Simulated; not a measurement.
# Absorption coefficient of CsPbCl₃

CsPbCl₃, cubic, space group Pm3̄m (No. 221); a = 5.605 Å. The program computed the response with r²SCAN, from independent transitions between the bands, on a mesh of 4 × 4 × 4 k-points, with Gaussian lines of 0.25 eV full width. The curve follows from the dielectric function.

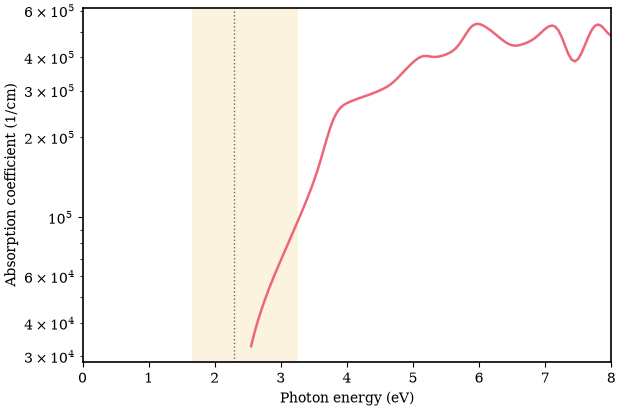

The dotted line marks the smallest vertical gap on the mesh, 2.29 eV. The absorption curve is drawn from 2.5 eV on, since nearer the gap the width of the lines shapes it. At 3.5 eV the coefficient is 140000 per cm, so the intensity falls to 1/e within 72.9 nm. Visible light is shaded.

Weak waves in the curves can still stem from the k-mesh. The attraction between electron and hole is left out; it would move strength to lower energies. Local fields are left out too. Two errors of the gap work against each other: r²SCAN as a rule makes it too small, and leaving out spin–orbit coupling, which is sizeable for Pb, as a rule makes it too large. As a pure bulk crystal this form is stable only at raised temperature.

The run (SCF and optical response, r2SCAN, CsPbCl3, 5 atoms, k-mesh 4×4×4, cutoff 500 eV, dense mesh 4×4×4) took 34 s on 4 threads of Arm Neoverse V1, shared host.
